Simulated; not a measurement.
# Run report: C₂HClF, single-point calculation

The run: single-point calculation of C₂HClF, multiplicity 2. Method and program: UHF-CCSD(T), frozen core/def2-TZVPP.

The geometry comes from this level: PBE0-D4/def2-TZVP.

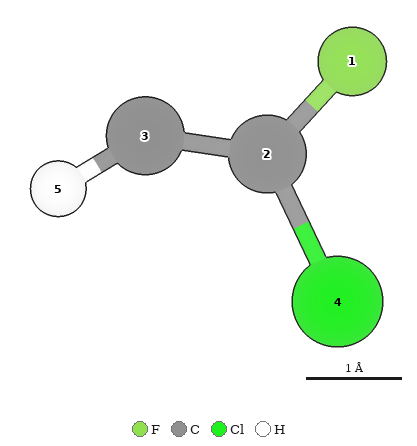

The input geometry (ball-and-stick view, seen on its broad side; atoms are numbered from 1 in the order of the input).

**The input**
```yaml
crystal:
  periodic: [false, false, false]
  atoms:
    - {symbol: F, position_ang: [0.128491, -0.952576, -1.714631]}
    - {symbol: C, position_ang: [0.579785, -0.796120, -0.480657]}
    - {symbol: C, position_ang: [0.220050, 0.171603, 0.308383]}
    - {symbol: Cl, position_ang: [1.700370, -2.026846, -0.044134]}
    - {symbol: H, position_ang: [0.403153, 0.537893, 1.300417]}
basis:
  gaussian: {orbitals: def2-TZVPP}
magnetization: {spin_polarized: true, initial_magnetization: 1}
correlation: {method: ccsd_t}
scf: {omitted_lower_state_checks: [cluster_reference]}
```

Launched with:
```bash
dft run in.yaml --threads 2 --pin off --events-out ev --progress --plain --max-ram 4352MiB
```

**What the program printed**
```
Functional definition: HF
  name "HF"
  cite "Fock, Z. Phys. 61, 126 (1930) doi:10.1007/BF01340294"
  parent pbe
  exchange = exact_x
  correlation = 0
these checks for a lower state are left out or cut short: cluster_reference
934 factors; integrals over basis functions are off by at most 9.7e-4 eV
mean field evaluation 1: about -17283.0486 eV, gradient 2.0e1 eV
mean field evaluation 2: about -17283.0559 eV, gradient 2.0e1 eV
mean field evaluation 4: about -17285.4523 eV, gradient 3.2e0 eV
mean field evaluation 8: about -17285.6417 eV, gradient 6.1e-1 eV
mean field -17285.70772092 eV, -635.2380420701 hartree, gradient 5.5e-6 eV, S^2 0.944881; 0 other end points of the search recorded, 0 dependent functions left out
8 core orbitals not correlated: weight in the atoms' cores, before any rotation towards them, 1.000 or more for the frozen orbitals, at most 0.000 for the correlated occupied ones
reference -17285.70772092 eV, -635.2380420701 hartree; 12, 11 occupied and 129, 130 virtual orbitals, 934 factors
second order -19.12907951 eV of doubles, -0.00000000 eV of singles
cycle   1  -19.43233220 eV  change   -3.0e-1 eV  update   1.1e-1
cycle   2  -19.93926824 eV  change   -5.1e-1 eV  update   4.3e-2
cycle   3  -20.13364082 eV  change   -1.9e-1 eV  update   3.2e-2
cycle   4  -20.15512228 eV  change   -2.1e-2 eV  update   1.8e-2
cycle   5  -20.16482881 eV  change   -9.7e-3 eV  update   8.7e-3
cycle   6  -20.17053068 eV  change   -5.7e-3 eV  update   3.1e-3
cycle   7  -20.17154993 eV  change   -1.0e-3 eV  update   1.3e-3
cycle   8  -20.17184218 eV  change   -2.9e-4 eV  update   4.9e-4
cycle   9  -20.17198219 eV  change   -1.4e-4 eV  update   2.3e-4
cycle  10  -20.17192476 eV  change    5.7e-5 eV  update   1.1e-4
cycle  11  -20.17203967 eV  change   -1.1e-4 eV  update   5.6e-5
cycle  12  -20.17206947 eV  change   -3.0e-5 eV  update   2.1e-5
cycle  13  -20.17207939 eV  change   -9.9e-6 eV  update   9.2e-6
```

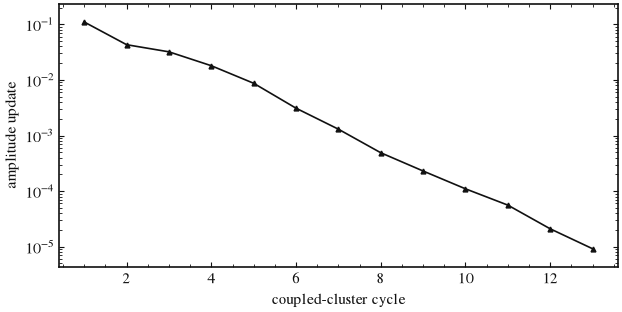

Convergence of the coupled-cluster equations: amplitude update against the coupled-cluster cycle. The residual falls at every step.

```
perturbative correction -0.85204153 eV, -0.0313119487 hartree
Total energy: -17306.73184184 eV, -636.0106642634 hartree
Checks for a lower state left out: cluster_reference
```

**Key numbers**

- outcome: converged
- total energy: −17306.7318 eV
- mean-field energy: −17285.7077 eV
- CCSD correlation: −20.1721 eV
- (T) correction: −0.8520 eV
- T1 diagnostic: 0.031
- ⟨S²⟩: 0.945
- SCF solution under orbital rotations: stable
- hardware: 2 threads of Intel Xeon @ 2.50GHz, 11 GiB of memory available, shared host
- wall time: 88 s (CPU time 2.9 min)
- peak memory: 2.4 GiB

**Notes**

⟨S²⟩ is 0.94 against 0.75 for a pure state: the solution is spin-contaminated.
